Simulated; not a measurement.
# Counting the atoms in a cell of LaMg₃

LaMg₃ (space group Fm3̄m, No. 225); a = 7.502 Å. The picture shows the structure after relaxing cell and atoms with r²SCAN.

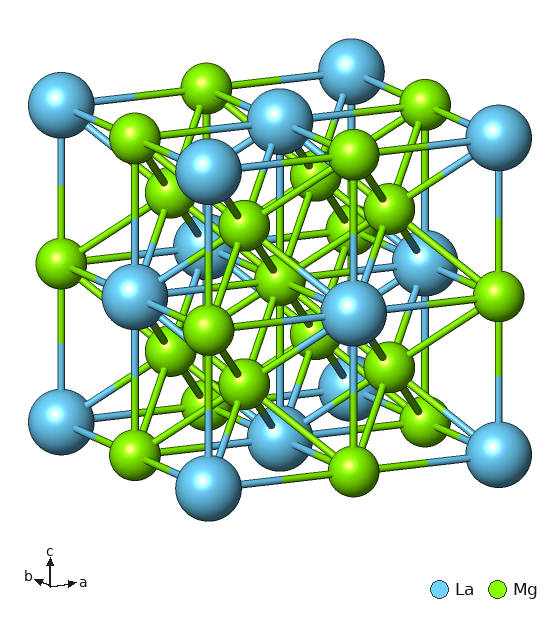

An atom on a face belongs half to this cell, one on an edge a quarter and one at a corner an eighth, since the neighbouring cells share it. That gives:

| element | place | drawn | share of each | atoms |
| --- | --- | --- | --- | --- |
| La | at a corner | 8 | 1/8 | 1 |
| La | on a face | 6 | 1/2 | 3 |
| Mg | on an edge | 12 | 1/4 | 3 |
| Mg | inside | 9 | 1 | 9 |

So the cell holds 4 La and 12 Mg, which is four formula units of LaMg₃.

Its volume is 422.22 Å³ and the atoms in it weigh 847.28 u, so the density is 847.28 × 1.6605 / 422.22 = 3.33 g/cm³.

Cost of the run (cell relaxation, r2SCAN, LaMg3, 4 atoms, k-mesh 10×10×10, cutoff 500 eV): 20 s of wall time on 4 threads of Intel Xeon Platinum 8488C (Sapphire Rapids), shared host.
